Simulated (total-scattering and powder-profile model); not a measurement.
# Reading crystallite size from peak widths: ScBiO₃

ScBiO₃, trigonal, space group R3c (No. 161), a = 5.783 Å and c = 14.660 Å (computed by DFT). The lines were simulated for X-rays of 0.4592 Å with everything equal but the crystallites: large ones, ones of 20 nm and 12 nm, and ones with a microstrain of 0.2 %. The left panel shows the shape that the simulation gives one line, without its neighbours; the right one shows the widths of all lines.

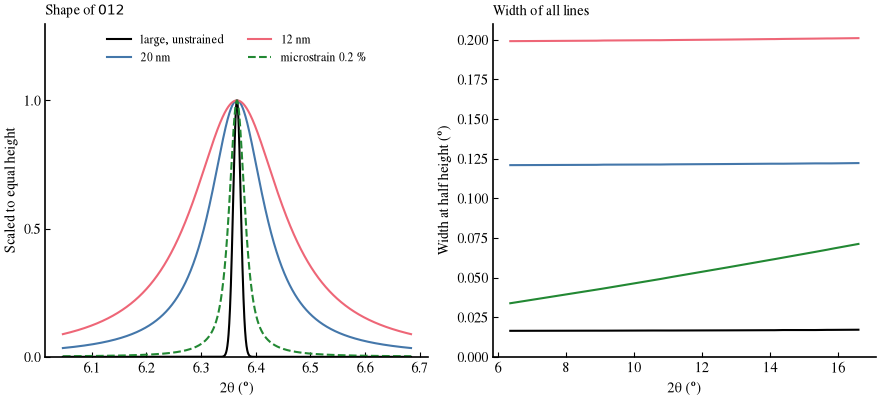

(012) at 6.4° is 0.016° wide for large, unstrained crystallites, which is the instrument's share, and 0.199° for crystallites of 12 nm. Scherrer's formula D = 0.9λ/(β cos θ), with the difference of 0.183° as β, gives 13.0 nm against the 12 nm put in; the two widths don't simply add, since the instrument's part is Gaussian and that of the size Lorentzian. Microstrain, a spread of the lattice constants, broadens lines by 4ε tan θ and so acts most at high angles (0.034° to 0.071° wide over this range at 0.2 %), while the size broadens them by 1/cos θ, nearly evenly at low angles. That difference tells the two apart. The run says nothing on whether this crystal structure is the stable one.
